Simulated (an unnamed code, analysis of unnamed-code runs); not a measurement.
# The complex V_Al-H in Al2O3 (R-3c) at charge 0

Wanted: the geometry of V_Al-H at charge 0 in Al2O3 (R-3c), and the states that it brings. We take a cell of 80 host atoms with 1 Al taken out and 1 H put in.

Program: the unnamed code. Level of theory: plane-wave PAW DFT, PBE; relaxation and single points of a defect supercell. Results are calculated unless marked as measured.

## (1) Starting point

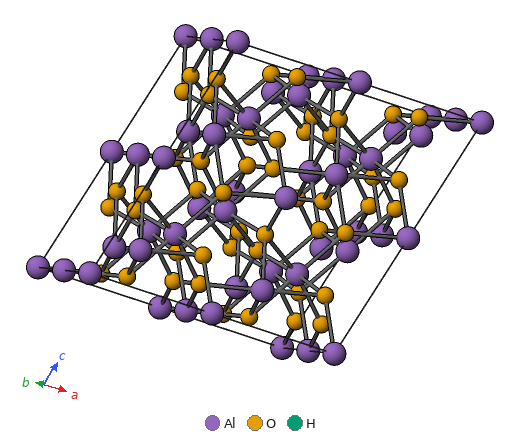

Start, viewed from a free direction; aluminium purple, oxygen orange, hydrogen teal. Bonds to atoms that aren't drawn are left out. H lies hidden behind other atoms in this view. Some periodic images of atoms are drawn too.

The cell holds 80 atoms: 31 Al, 48 O and 1 H. Its edges and angles: a = 10.361 Å, b = 10.361 Å, c = 10.361 Å, α = 55.3°, β = 55.3°, γ = 55.3°. It derives from Al2O3 (space group R-3c). Nearest the centre at fractional (0.426, 0.426, 0.426): H80 at 0.87 Å, O48 at 1.87 Å, O25 at 1.87 Å, O19 at 1.87 Å, O17 at 1.99 Å, O24 at 1.99 Å, O46 at 1.99 Å, Al1 at 2.68 Å.

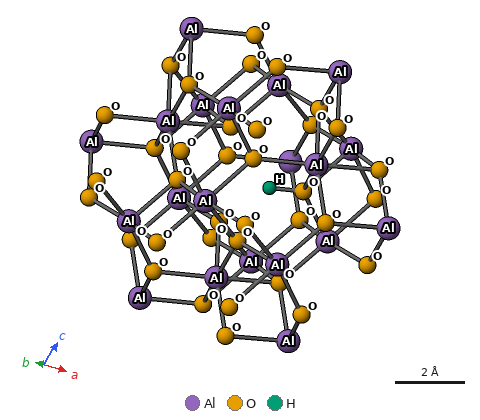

The atoms within 5 Å of the centre.

Screening for the image-charge correction: ε∞ = (3.29, 3.29, 3.26), ε0 = (9.66, 9.66, 11.75), from a response run on this crystal (DFPT, PBEsol) at that run's own cell.

The cell's shortest repeat is 9.6 Å.

## (2) Geometry, PBE

Each atom starts 0.05 Å or so off its site in a random direction. Forces are taken at the zone centre alone.

Input file q0.relax_smeared/input.yaml:

```yaml
crystal:
  lattice:
    - [4.80788353, 2.77583285, 8.7484142]
    - [-4.80788353, 2.77583285, 8.7484142]
    - [0.0, -5.5516657, 8.7484142]
  atoms:
    - { symbol: Al, position: [0.32394385, 0.32394385, 0.32394385] }
    - { symbol: Al, position: [0.07394385, 0.07394385, 0.07394385] }
    - { symbol: Al, position: [0.17605615, 0.17605615, 0.17605615] }
    - { symbol: O, position: [0.22192543, 0.02807457, 0.375] }
    - { symbol: O, position: [0.47192543, 0.125, 0.27807457] }
    - { symbol: O, position: [0.02807457, 0.375, 0.22192543] }
    - { symbol: O, position: [0.375, 0.22192543, 0.02807457] }
    - { symbol: O, position: [0.125, 0.27807457, 0.47192543] }
    - { symbol: O, position: [0.27807457, 0.47192543, 0.125] }
    - { symbol: Al, position: [0.32394385, 0.32394385, 0.82394385] }
    - { symbol: Al, position: [0.42605615, 0.42605615, 0.92605615] }
    - { symbol: Al, position: [0.07394385, 0.07394385, 0.57394385] }
    - { symbol: Al, position: [0.17605615, 0.17605615, 0.67605615] }
    - { symbol: O, position: [0.22192543, 0.02807457, 0.875] }
    - { symbol: O, position: [0.47192543, 0.125, 0.77807457] }
    - { symbol: O, position: [0.02807457, 0.375, 0.72192543] }
    - { symbol: O, position: [0.375, 0.22192543, 0.52807457] }
    - { symbol: O, position: [0.125, 0.27807457, 0.97192543] }
    - { symbol: O, position: [0.27807457, 0.47192543, 0.625] }
    - { symbol: Al, position: [0.32394385, 0.82394385, 0.32394385] }
    - { symbol: Al, position: [0.42605615, 0.92605615, 0.42605615] }
    - { symbol: Al, position: [0.07394385, 0.57394385, 0.07394385] }
    - { symbol: Al, position: [0.17605615, 0.67605615, 0.17605615] }
    - { symbol: O, position: [0.22192543, 0.52807457, 0.375] }
    - { symbol: O, position: [0.47192543, 0.625, 0.27807457] }
    - { symbol: O, position: [0.02807457, 0.875, 0.22192543] }
    - { symbol: O, position: [0.375, 0.72192543, 0.02807457] }
    - { symbol: O, position: [0.125, 0.77807457, 0.47192543] }
    - { symbol: O, position: [0.27807457, 0.97192543, 0.125] }
    - { symbol: Al, position: [0.32394385, 0.82394385, 0.82394385] }
    - { symbol: Al, position: [0.42605615, 0.92605615, 0.92605615] }
    - { symbol: Al, position: [0.07394385, 0.57394385, 0.57394385] }
    - { symbol: Al, position: [0.17605615, 0.67605615, 0.67605615] }
    - { symbol: O, position: [0.22192543, 0.52807457, 0.875] }
    - { symbol: O, position: [0.47192543, 0.625, 0.77807457] }
    - { symbol: O, position: [0.02807457, 0.875, 0.72192543] }
    - { symbol: O, position: [0.375, 0.72192543, 0.52807457] }
    - { symbol: O, position: [0.125, 0.77807457, 0.97192543] }
    - { symbol: O, position: [0.27807457, 0.97192543, 0.625] }
    - { symbol: Al, position: [0.82394385, 0.32394385, 0.32394385] }
    - { symbol: Al, position: [0.92605615, 0.42605615, 0.42605615] }
    - { symbol: Al, position: [0.57394385, 0.07394385, 0.07394385] }
    - { symbol: Al, position: [0.67605615, 0.17605615, 0.17605615] }
    - { symbol: O, position: [0.72192543, 0.02807457, 0.375] }
    - { symbol: O, position: [0.97192543, 0.125, 0.27807457] }
    - { symbol: O, position: [0.52807457, 0.375, 0.22192543] }
    - { symbol: O, position: [0.875, 0.22192543, 0.02807457] }
    - { symbol: O, position: [0.625, 0.27807457, 0.47192543] }
    - { symbol: O, position: [0.77807457, 0.47192543, 0.125] }
    - { symbol: Al, position: [0.82394385, 0.32394385, 0.82394385] }
    - { symbol: Al, position: [0.92605615, 0.42605615, 0.92605615] }
    - { symbol: Al, position: [0.57394385, 0.07394385, 0.57394385] }
    - { symbol: Al, position: [0.67605615, 0.17605615, 0.67605615] }
    - { symbol: O, position: [0.72192543, 0.02807457, 0.875] }
    - { symbol: O, position: [0.97192543, 0.125, 0.77807457] }
    - { symbol: O, position: [0.52807457, 0.375, 0.72192543] }
    - { symbol: O, position: [0.875, 0.22192543, 0.52807457] }
    - { symbol: O, position: [0.625, 0.27807457, 0.97192543] }
    - { symbol: O, position: [0.77807457, 0.47192543, 0.625] }
    - { symbol: Al, position: [0.82394385, 0.82394385, 0.32394385] }
    - { symbol: Al, position: [0.92605615, 0.92605615, 0.42605615] }
    - { symbol: Al, position: [0.57394385, 0.57394385, 0.07394385] }
    - { symbol: Al, position: [0.67605615, 0.67605615, 0.17605615] }
    - { symbol: O, position: [0.72192543, 0.52807457, 0.375] }
    - { symbol: O, position: [0.97192543, 0.625, 0.27807457] }
    - { symbol: O, position: [0.52807457, 0.875, 0.22192543] }
    - { symbol: O, position: [0.875, 0.72192543, 0.02807457] }
    - { symbol: O, position: [0.625, 0.77807457, 0.47192543] }
    - { symbol: O, position: [0.77807457, 0.97192543, 0.125] }
    - { symbol: Al, position: [0.82394385, 0.82394385, 0.82394385] }
    - { symbol: Al, position: [0.92605615, 0.92605615, 0.92605615] }
    - { symbol: Al, position: [0.57394385, 0.57394385, 0.57394385] }
    - { symbol: Al, position: [0.67605615, 0.67605615, 0.67605615] }
    - { symbol: O, position: [0.72192543, 0.52807457, 0.875] }
    - { symbol: O, position: [0.97192543, 0.625, 0.77807457] }
    - { symbol: O, position: [0.52807457, 0.875, 0.72192543] }
    - { symbol: O, position: [0.875, 0.72192543, 0.52807457] }
    - { symbol: O, position: [0.625, 0.77807457, 0.97192543] }
    - { symbol: O, position: [0.77807457, 0.97192543, 0.625] }
    - { symbol: H, position: [0.518791, 0.357068, 0.447435] }
  host:
    repeats: [2, 2, 2]
    atoms:
      - { symbol: Al, position: [0.64788771, 0.64788771, 0.64788771] }
      - { symbol: Al, position: [0.85211229, 0.85211229, 0.85211229] }
      # ... 8 more atoms of the perfect host
basis:
  ecutwfc: 420
  xc_grid: 2
hamiltonian:
  xc: pbe
  pseudopotentials: { kind: paw, paw: { folder: soft_1 } }
kpoints:
  mp_grid: { grid: [1, 1, 1] }
scf:
  occupations: { method: fermi_dirac, width: 0.01 }
  max_iter: 60
output:
  forces: true
  charged_corrections:
    epsilon: [3.29, 3.29, 3.26]
    static_epsilon: [9.66, 9.66, 11.75]
    defect_position: [0.426056, 0.426056, 0.426056]
relax:
  f_tol: 0.01
  max_steps: 80
  random_displacement: { amplitude: 0.05, seed: 6041 }
checkpoint:
  write: "../q0.relax_smeared.run"
  compress: false
  write_wavefunctions: true
  write_every: 100000
```

On the command line:

```bash
$ dft run input.yaml --threads 4 --pin off --max-ram 11304MiB --backend cpu --events-out ev --progress --plain --runs-dir out
```

Numbers of over 12 decimals in the logs are rounded to 6 here.

What it wrote:

```text
[... repeated set-up lines and file paths are left out, and long positions are rounded to six places ...]
Engine: dft, aarch64-unknown-linux-gnu
Pseudopotentials: kind: paw
Pseudopotential: Al, paw, valence charge 3, recommended cutoff 420 eV (normal), soft_1/Al.paw
Pseudopotential: O, paw, valence charge 6, recommended cutoff 420 eV (normal), soft_1/O.paw
Pseudopotential: H, paw, valence charge 1, recommended cutoff 420 eV (normal), soft_1/H.paw
Functional definition: PBE
  parameter kappa = 0.804
  parameter beta = 0.066725
  exchange = pbe_x(kappa = kappa, mu = beta*pi^2/3)
  correlation = pbe_c(beta = beta)
Crystal: 80 atoms, lattice volume = 700.532 Å³
Basis set: ecut = 420 eV, 13721 PW (Γ), exchange–correlation on 144×144×144 points (8 copies of the dense FFT grid, shifted against one another)
Bands: 271, of which v1, the nominal top of the filled ones, is band 191 counted from 1 (190 counted from 0)
Symmetry: 1 space group operations
k-points: 1
Non-local potential: Al, projectors of the file, l = 0: 2, l = 1: 2, l = 2: 1
Non-local potential: O, projectors of the file, l = 0: 2, l = 1: 2, l = 2: 1
Non-local potential: H, projectors of the file, l = 0: 2, l = 1: 1
PAW form: soft (Blöchl's): semilocal exchange-correlation on the pseudo side does not see the compensation charge
PAW one-centre angular grid: Al, 110 points (default); XC on 64 Gauss nodes
PAW one-centre angular grid: O, 110 points (default); XC on 64 Gauss nodes
PAW one-centre angular grid: H, 110 points (default); XC on 64 Gauss nodes
Initial density: superposition of atomic densities (chi_scale 0.1, normalization cell, long waves kept (reshape's long-wave potential 0.18 eV rms))
Initial wavefunctions: pseudopotential atomic-orbital guess
Functional: x = pbe(κ = 0.804, μ = 0.219515), c = pbe(β = 0.066725)
SCF iter   1: F=—  HF=-44051.379897 eV  |F-HF|=—  |Δ(HF+E_count)|=         —  Δρ=1.28e-1  dr2=1.09e2  ethr=3.10e-3  ⟨swp⟩=6.0  Hψ=1145  notcnv=0  defer=45
preconditioner: auto → Resta (q_TF=auto, 2.466 Å⁻¹)  ε∞=3.3  [insulator: Δε(μ)=0.046 eV  Ē_g=17.926 eV  σ=0.010 eV  W_gap=0.82  n_scr=174 (ndim 8)  ℏωp=27.4 eV  f_vac=0.000  D(μ)=32.71/eV (n_scr^D=296)  ε∞_Penn≈3.3]
SCF iter   2: F=—  HF=-44026.439667 eV  |F-HF|=—  |Δ(HF+E_count)|=    2.49e1  Δρ=4.93e-2  dr2=1.69e1  ethr=3.10e-3  ⟨swp⟩=2.0  Hψ=510  notcnv=0  defer=72
SCF iter   3: F=—  HF=-44023.717022 eV  |F-HF|=—  |Δ(HF+E_count)|=    2.72e0  Δρ=3.60e-2  dr2=8.10e0  ethr=3.10e-3  ⟨swp⟩=3.0  Hψ=354  notcnv=0  defer=72
SCF iter   4: F=—  HF=-44023.861580 eV  |F-HF|=—  |Δ(HF+E_count)|=   1.45e-1  Δρ=3.25e-2  dr2=8.67e0  ethr=2.12e-3  ⟨swp⟩=2.0  Hψ=314  notcnv=0  defer=73
SCF iter   5: F=—  HF=-44023.682470 eV  |F-HF|=—  |Δ(HF+E_count)|=   1.79e-1  Δρ=3.51e-2  dr2=1.06e1  ethr=2.12e-3  ⟨swp⟩=1.0  Hψ=197  notcnv=0  defer=73
SCF iter   6: F=—  HF=-44023.477995 eV  |F-HF|=—  |Δ(HF+E_count)|=   2.04e-1  Δρ=2.18e-2  dr2=3.40e0  ethr=2.12e-3  ⟨swp⟩=2.0  Hψ=313  notcnv=0  defer=74
SCF iter   7: F=—  HF=-44023.388739 eV  |F-HF|=—  |Δ(HF+E_count)|=   8.93e-2  Δρ=1.90e-2  dr2=2.79e0  ethr=8.90e-4  ⟨swp⟩=1.0  Hψ=197  notcnv=0  defer=74
SCF iter   8: F=—  HF=-44023.444405 eV  |F-HF|=—  |Δ(HF+E_count)|=   5.57e-2  Δρ=2.68e-2  dr2=5.64e0  ethr=7.32e-4  ⟨swp⟩=1.0  Hψ=197  notcnv=0  defer=74
SCF iter   9: F=—  HF=-44023.325864 eV  |F-HF|=—  |Δ(HF+E_count)|=   1.19e-1  Δρ=1.49e-2  dr2=1.97e0  ethr=7.32e-4  ⟨swp⟩=1.0  Hψ=197  notcnv=0  defer=74
SCF iter  10: F=—  HF=-44023.293163 eV  |F-HF|=—  |Δ(HF+E_count)|=   3.27e-2  Δρ=1.44e-2  dr2=1.89e0  ethr=5.17e-4  ⟨swp⟩=1.0  Hψ=197  notcnv=0  defer=74
SCF iter  11: F=—  HF=-44023.289888 eV  |F-HF|=—  |Δ(HF+E_count)|=   3.28e-3  Δρ=1.15e-2  dr2=1.03e0  ethr=4.94e-4  ⟨swp⟩=1.0  Hψ=197  notcnv=0  defer=74
SCF iter  12: F=—  HF=-44023.278973 eV  |F-HF|=—  |Δ(HF+E_count)|=   1.09e-2  Δρ=1.15e-2  dr2=1.21e0  ethr=2.69e-4  ⟨swp⟩=1.0  Hψ=312  notcnv=0  defer=74
SCF iter  13: F=—  HF=-44023.267125 eV  |F-HF|=—  |Δ(HF+E_count)|=   1.18e-2  Δρ=8.19e-3  dr2=5.22e-1  ethr=2.69e-4  ⟨swp⟩=1.0  Hψ=197  notcnv=0  defer=74
SCF iter  14: F=—  HF=-44023.260602 eV  |F-HF|=—  |Δ(HF+E_count)|=   6.52e-3  Δρ=4.42e-3  dr2=1.80e-1  ethr=1.37e-4  ⟨swp⟩=1.0  Hψ=197  notcnv=0  defer=74
SCF iter  15: F=—  HF=-44023.257993 eV  |F-HF|=—  |Δ(HF+E_count)|=   2.61e-3  Δρ=1.75e-3  dr2=1.92e-2  ethr=4.70e-5  ⟨swp⟩=1.0  Hψ=197  notcnv=0  defer=74
SCF iter  16: F=—  HF=-44023.264822 eV  |F-HF|=—  |Δ(HF+E_count)|=   6.83e-3  Δρ=7.33e-3  dr2=4.53e-1  ethr=5.03e-6  ⟨swp⟩=2.0  Hψ=203  notcnv=0  defer=74  recentre
SCF iter  17: F=—  HF=-44023.257963 eV  |F-HF|=—  |Δ(HF+E_count)|=   6.86e-3  Δρ=2.29e-3  dr2=4.80e-2  ethr=5.03e-6  ⟨swp⟩=1.0  Hψ=197  notcnv=0  defer=74
SCF iter  18: F=—  HF=-44023.257455 eV  |F-HF|=—  |Δ(HF+E_count)|=   5.08e-4  Δρ=1.36e-3  dr2=1.70e-2  ethr=5.03e-6  ⟨swp⟩=1.0  Hψ=197  notcnv=0  defer=74
SCF iter  19: F=—  HF=-44023.257274 eV  |F-HF|=—  |Δ(HF+E_count)|=   1.81e-4  Δρ=8.31e-4  dr2=6.86e-3  ethr=4.46e-6  ⟨swp⟩=1.0  Hψ=197  notcnv=0  defer=74
SCF iter  20: F=—  HF=-44023.257192 eV  |F-HF|=—  |Δ(HF+E_count)|=   8.17e-5  Δρ=2.67e-4  dr2=5.83e-4  ethr=1.80e-6  ⟨swp⟩=1.0  Hψ=197  notcnv=0  defer=74
SCF iter  21: F=—  HF=-44023.257729 eV  |F-HF|=—  |Δ(HF+E_count)|=   5.36e-4  Δρ=8.32e-5  dr2=7.25e-5  ethr=1.53e-7  ⟨swp⟩=1.0  Hψ=271  notcnv=0  defer=74
SCF iter  22: F=—  HF=-44023.257727 eV  |F-HF|=—  |Δ(HF+E_count)|=   1.56e-6  Δρ=4.63e-5  dr2=2.22e-5  ethr=1.90e-8  ⟨swp⟩=2.0  Hψ=198  notcnv=0  defer=74
SCF iter  23: F=-44023.257725 eV  HF=-44023.257727 eV  |F-HF|=1.16e-6  |Δ(HF+E_count)|=   4.40e-7  Δρ=1.05e-5  dr2=1.25e-6  ethr=6.54e-10  ⟨swp⟩=3.0  Hψ=720  notcnv=0
SCF 1 converged in 23 iterations: F = -44023.257725 eV  dr2 = 1.25e-6
  greatest PAW one-centre occupation: 0.865 electrons in one spin orbital (limit 2), on the O atom at site 24 (counted from 0), in its partial waves of l = 0
relax step   1: F+E_penalty+E_count = -44023.25772540 eV  Δ(F+E_penalty+E_count) = +0.000e0 eV  max|allowed force component| = 2.658e0 eV/Å  Δτ_max = 0.0000 Å  (23 SCF iters, dr2 threshold 2.50e-6 eV, accepted)
[... the SCF cycles and remarks between the steps are left out from here to the last step ...]
relax step   2: F+E_penalty+E_count = -44024.98952805 eV  Δ(F+E_penalty+E_count) = -1.732e0 eV  max|allowed force component| = 2.033e0 eV/Å  Δτ_max = 0.1420 Å  (11 SCF iters, dr2 threshold 1.00e-4 eV, accepted)
relax step   3: F+E_penalty+E_count = -44025.98572997 eV  Δ(F+E_penalty+E_count) = -9.962e-1 eV  max|allowed force component| = 1.216e0 eV/Å  Δτ_max = 0.2000 Å  (15 SCF iters, dr2 threshold 1.00e-4 eV, accepted)
relax step   4: F+E_penalty+E_count = -44026.06434291 eV  Δ(F+E_penalty+E_count) = -7.861e-2 eV  max|allowed force component| = 1.879e-1 eV/Å  Δτ_max = 0.0949 Å  (11 SCF iters, dr2 threshold 1.00e-4 eV, accepted)
relax step   5: F+E_penalty+E_count = -44026.07034494 eV  Δ(F+E_penalty+E_count) = -6.002e-3 eV  max|allowed force component| = 3.646e-2 eV/Å  Δτ_max = 0.0089 Å  (12 SCF iters, dr2 threshold 2.21e-6 eV, accepted)
relax step   6: F+E_penalty+E_count = -44026.07084597 eV  Δ(F+E_penalty+E_count) = -5.010e-4 eV  max|allowed force component| = 1.470e-2 eV/Å  Δτ_max = 0.0023 Å  (12 SCF iters, accepted)
SCF iter   1: F=—  HF=-44026.070836 eV  |F-HF|=—  |Δ(HF+E_count)|=         —  Δρ=1.54e-3  dr2=2.23e-2  ethr=3.96e-5  ⟨swp⟩=4.0  Hψ=442  notcnv=0  defer=75
SCF iter   2: F=—  HF=-44026.070744 eV  |F-HF|=—  |Δ(HF+E_count)|=   9.24e-5  Δρ=1.47e-3  dr2=1.47e-2  ethr=5.84e-6  ⟨swp⟩=1.0  Hψ=312  notcnv=0  defer=75
SCF iter   3: F=—  HF=-44026.070488 eV  |F-HF|=—  |Δ(HF+E_count)|=   2.55e-4  Δρ=3.50e-4  dr2=1.38e-3  ethr=3.84e-6  ⟨swp⟩=1.0  Hψ=196  notcnv=0  defer=75
SCF iter   4: F=—  HF=-44026.070488 eV  |F-HF|=—  |Δ(HF+E_count)|=   1.87e-8  Δρ=2.10e-4  dr2=5.77e-4  ethr=3.62e-7  ⟨swp⟩=1.0  Hψ=196  notcnv=0  defer=75
SCF iter   5: F=—  HF=-44026.070469 eV  |F-HF|=—  |Δ(HF+E_count)|=   1.90e-5  Δρ=1.53e-4  dr2=2.89e-4  ethr=1.51e-7  ⟨swp⟩=1.0  Hψ=196  notcnv=0  defer=75
SCF iter   6: F=—  HF=-44026.070466 eV  |F-HF|=—  |Δ(HF+E_count)|=   3.79e-6  Δρ=9.72e-5  dr2=1.14e-4  ethr=7.56e-8  ⟨swp⟩=1.0  Hψ=196  notcnv=0  defer=75
SCF iter   7: F=—  HF=-44026.070466 eV  |F-HF|=—  |Δ(HF+E_count)|=   2.53e-7  Δρ=6.48e-5  dr2=5.02e-5  ethr=2.99e-8  ⟨swp⟩=1.0  Hψ=196  notcnv=0  defer=75
SCF iter   8: F=—  HF=-44026.071004 eV  |F-HF|=—  |Δ(HF+E_count)|=   5.38e-4  Δρ=2.13e-5  dr2=5.36e-6  ethr=1.31e-8  ⟨swp⟩=1.0  Hψ=196  notcnv=0  defer=75
SCF iter   9: F=—  HF=-44026.071004 eV  |F-HF|=—  |Δ(HF+E_count)|=   1.18e-7  Δρ=2.00e-5  dr2=4.67e-6  ethr=1.40e-9  ⟨swp⟩=1.0  Hψ=196  notcnv=0  defer=75
SCF iter  10: F=—  HF=-44026.071004 eV  |F-HF|=—  |Δ(HF+E_count)|=   9.55e-8  Δρ=8.38e-6  dr2=8.82e-7  ethr=1.22e-9  ⟨swp⟩=1.0  Hψ=196  notcnv=0  defer=75
SCF iter  11: F=—  HF=-44026.071004 eV  |F-HF|=—  |Δ(HF+E_count)|=   1.85e-8  Δρ=4.91e-6  dr2=2.82e-7  ethr=2.31e-10  ⟨swp⟩=2.0  Hψ=197  notcnv=0  defer=75
SCF iter  12: F=—  HF=-44026.071004 eV  |F-HF|=—  |Δ(HF+E_count)|=   3.75e-9  Δρ=4.82e-6  dr2=2.35e-7  ethr=2.62e-11  ⟨swp⟩=3.0  Hψ=612  notcnv=0
SCF iter  13: F=-44026.071004 eV  HF=-44026.071004 eV  |F-HF|=1.07e-8  |Δ(HF+E_count)|=   3.88e-9  Δρ=1.07e-6  dr2=1.28e-8  ethr=2.62e-11  ⟨swp⟩=2.0  Hψ=473  notcnv=0
SCF 7 converged in 13 iterations: F = -44026.071004 eV  dr2 = 1.28e-8
relax step   7: F+E_penalty+E_count = -44026.07100385 eV  Δ(F+E_penalty+E_count) = -1.579e-4 eV  max|allowed force component| = 6.733e-3 eV/Å  Δτ_max = 0.0023 Å  (13 SCF iters, accepted)
NSCF: frozen V_eff on 1 k-points
the band table was solved once a step of the walk had ended and its energy, with any forces and stress, was formed, with the checks that follow a solve (1305 applications of the Hamiltonian). They found nothing against the state; [...]
SCF converged after 13 iterations
Free energy (F): -44026.071004 eV
Harris-Foulkes:  -44026.071004 eV  (|F-HF|=1.07e-8)
Internal energy: -44026.043600 eV  (E = F + TS)
E sigma→0 (E₀):  -44026.057302 eV
Entropy (-TS):   -0.027403 eV (-0.343 meV/atom)
Fermi energy:    7.261923 eV
--- Per-component energies (eV) ---
  E_band       = 308.286453
  E_kinetic    = 9070.246000
  E_local      = -16091.157398  (includes V_loc(G=0)·N_el)
  E_nonlocal   = 2795.988331
  E_hartree    = 6080.299588
  E_xc         = -4691.571927
  E_vxc        = -5407.645307  (∫ρ·V_xc dr)
  E_paw        = -22387.078578  (= ΣΔE_a)
  E_vpaw       = -2219.781401  (= ΣTr[D̂ρ^β])
  E_aug_tail   = 0.036939  (compensation charges beyond the density's cutoff)
  E_ewald      = -18802.806555
  E_smearing   = -0.027403  (= −TS)
  E_closure    = 0.000000  (closes the sum)
  Σ components = -44026.071004   (vs F -44026.071004, Δ=0.00e0)
--- Forces (eV/Å), atoms counted from 1 ---
  atom   1  Al     0.00240930     0.00315418    -0.00250225
  atom   2  Al     0.00066950     0.00039871    -0.00125355
  [... 14 atoms left out ...]
  atom  17  O      0.00032254    -0.00106557     0.00045414
  [... 1 atom left out ...]
  atom  19  O     -0.00617360    -0.00366814    -0.00153456
  [... 4 atoms left out ...]
  atom  24  O     -0.00057391    -0.00156750     0.00045269
  atom  25  O      0.00264952    -0.00099997     0.00213351
  [... 6 atoms left out ...]
  atom  32  Al    -0.00092465     0.00437050    -0.00072624
  [... 13 atoms left out ...]
  atom  46  O      0.00015672     0.00073518    -0.00109406
  [... 1 atom left out ...]
  atom  48  O      0.00536704    -0.00673281     0.00155509
  [... 13 atoms left out ...]
  atom  62  Al    -0.00095091     0.00456504     0.00108875
  [... 17 atoms left out ...]
  atom  80  H     -0.00136680     0.00631215    -0.00115813
  max |Σ_I F_I| component: 3.08e-5 eV/Å
--- Band table (eV) ---
  k-point 0: bands = ["-12.0670", "-11.6722", "-10.9616", "-10.9379", [... 263 left out ...] "20.0236", "20.0288", "20.0671", "20.1185"]
--- Relaxed structure (7 steps of the walk, 7 accepted, 0 SCFs on fresh bases) ---
  F+E_penalty+E_count = -44026.07100385 eV   max|allowed force component| = 6.733e-3 eV/Å
  atoms:
    - { symbol: Al, position: [0.330837, 0.327999, 0.329092] }
    - { symbol: Al, position: [0.074335, 0.073635, 0.073309] }
    [... 14 atoms left out ...]
    - { symbol: O, position: [0.372439, 0.206600, 0.532568] }
    [... 1 atom left out ...]
    - { symbol: O, position: [0.265369, 0.473726, 0.638281] }
    [... 4 atoms left out ...]
    - { symbol: O, position: [0.208046, 0.532050, 0.369636] }
    - { symbol: O, position: [0.477268, 0.636746, 0.264488] }
    [... 6 atoms left out ...]
    - { symbol: Al, position: [0.087601, 0.567757, 0.566202] }
    [... 13 atoms left out ...]
    - { symbol: O, position: [0.533657, 0.369608, 0.208344] }
    [... 1 atom left out ...]
    - { symbol: O, position: [0.631178, 0.276571, 0.468972] }
    [... 13 atoms left out ...]
    - { symbol: Al, position: [0.569709, 0.566466, 0.085494] }
    [... 17 atoms left out ...]
    - { symbol: H, position: [0.531097, 0.379919, 0.455971] }
```

The job ended after 50 s (4 threads of Arm Neoverse V1, shared host; peak memory 0.95 GiB).

(Part 1 of 2 ends here.)

[Logs are printed without paths, hosts, clocks, repeated set-up lines and the standing remarks that a program may print on its own settings, such as how far it seeks lower states.]

[Hosts, paths, dates, database ids (printed as entryN), source tags and the programs' standing remarks are cut or masked in the printed files.]

[A defect's name tells the site on which it was built; relaxed atoms can leave that site.]

[For some hosts the program warned that the k-mesh of the response run may be too coarse for force constants and the static dielectric constant; such warnings are not shown here.]
